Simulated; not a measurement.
## Geometry relaxation, with input and output: C (part 1 of 5)

- system: C (slab, 21 atoms in the cell)
- method: DFT PBE, scalar-relativistic, plane waves, PAW, PAW set soft_1, spin-polarised

The structure derives from an entry of the Crystallography Open Database. The input holds or restrains some coordinates. Forces given for the steps count only the free coordinates. Figures and captions count atoms from 1; the log counts them from 0 in places.

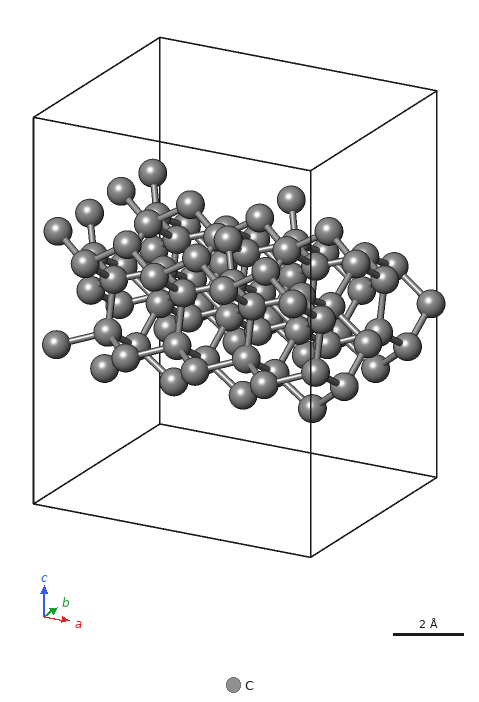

Fig. 1: The input geometry (ball-and-stick view of the 2 × 2 repeat of the cell, with the vacuum cut short, seen slightly off an axis). An atom can appear more than once, as a periodic image.

## The input
```yaml
crystal:
  lattice:
    - [5.0231639045, 0.0, 0.0]
    - [-1.2557909761, 4.7123390246, 0.0]
    - [0.0, 0.0, 20.0881796496]
  atoms:
    - { symbol: C, position: [0.1817270502, 0.7269082006, 0.1991220743] }
    - { symbol: C, position: [0.6817270502, 0.7269082006, 0.1991220743] }
    - { symbol: C, position: [0.4247982875, 0.69919315, 0.2431906914] }
    - { symbol: C, position: [0.9247982875, 0.69919315, 0.2431906914] }
    - { symbol: C, position: [0.058675399, 0.2347015958, 0.2591995193] }
    - { symbol: C, position: [0.558675399, 0.2347015958, 0.2591995193] }
    - { symbol: C, position: [0.3511126075, 0.40445043, 0.2791662135] }
    - { symbol: C, position: [0.8511126075, 0.40445043, 0.2791662135] }
    - { symbol: C, position: [0.484989719, 0.9399588759, 0.2951750414] }
    - { symbol: C, position: [0.984989719, 0.9399588759, 0.2951750414] }
    - { symbol: C, position: [0.2292626803, 0.9170064986, 0.3420782792] }
    - { symbol: C, position: [0.7292626803, 0.9170064986, 0.3420782792] }
    - { symbol: C, position: [0.3665495789, 0.4663725096, 0.3546958346] }
    - { symbol: C, position: [0.8665495789, 0.4663725096, 0.3546958346] }
    - { symbol: C, position: [0.1543040109, 0.6171751852, 0.3717670275] }
    - { symbol: C, position: [0.6543040109, 0.6171751852, 0.3717670275] }
    - { symbol: C, position: [0.2933854646, 0.1737953827, 0.3927986237] }
    - { symbol: C, position: [0.7933854646, 0.1737953827, 0.3927986237] }
    - { symbol: C, position: [0.0625066311, 0.2503426642, 0.4275240365] }
    - { symbol: C, position: [0.5625066311, 0.2503426642, 0.4275240365] }
    - { symbol: C, position: [0.0625066311, 0.7503426642, 0.4248081923], spin: 2.0 }
basis:
  ecutwfc: 420
kpoints:
  mp_grid: { grid: [6, 6, 1] }
hamiltonian:
  xc: pbe
  pseudopotentials: { kind: paw, paw: { folder: soft_1 } }
scf:
  occupations: { method: gaussian, width: 0.05 }
output:
  forces: true
  eigenvalues: true
  populations: true
  write_density: true
  write_potential: true
  elf: true
  volumetric_format: npy
magnetization:
  spin_polarized: true
relax:
  adjacent_minimum: "off"
  f_tol: 0.025
  max_steps: 16
  constraints:
    - { sites: [0, 1, 2, 3, 4, 5, 6, 7, 8, 9, 10, 11, 12, 13, 14, 15, 16, 17, 18, 19] }
    - { sites: [20], fix: xy }
efield:
  axis: 3
  dipole_correction: true
  ramp_width: 0.04
```

Machine: 4 threads of Arm Neoverse V1, 24 GiB of memory available, shared host.

Run as:
```bash
dft run input.yaml --threads 4 --pin off --max-ram 12288MiB --backend cpu --events-out ev --progress --plain --runs-dir out
```

## Output
```
Engine: dft, aarch64-unknown-linux-gnu
Pseudopotentials: kind: paw
Pseudopotential: C, paw, valence charge 4, recommended cutoff 420 eV (normal), [file]
Functional definition: PBE
  parameter kappa = 0.804
  parameter beta = 0.06672455060314922
  exchange = pbe_x(kappa = kappa, mu = beta*pi^2/3)
  correlation = pbe_c(beta = beta)
Crystal: 21 atoms, lattice volume = 475.504 Å³
Basis set: ecut = 420 eV, 9291 PW (Γ), exchange–correlation on 72×72×270 points (8 copies of the dense FFT grid, shifted against one another)
Bands: 64, of which v1, the nominal top of the filled ones, is band 42 counted from 1 (41 counted from 0)
Symmetry: 1 space group operations
k-points: 20 of 36 (time reversal used)
Non-local potential: C, projectors of the file, l = 0: 2, l = 1: 2, l = 2: 1
PAW form: soft (Blöchl's): semilocal exchange-correlation on the pseudo side does not see the compensation charge
PAW one-centre angular grid: C, 110 points (default); XC on 64 Gauss nodes
Initial density: superposition of atomic densities (neutral atoms: chi_scale 0, normalization atom)
Starting moments: Σ|m| = 2 μB on 1 of 21 sites
Initial wavefunctions: pseudopotential atomic-orbital guess
Functional: x = pbe(κ = 0.804, μ = 0.2195149727645171), c = pbe(β = 0.06672455060314922)
```

Timing: the PBE relaxation behind this (21 atoms in its input) took 9.5 min (wall time) on 4 threads of Arm Neoverse V1. The machine was shared, so the time is rough. The program was a development build.
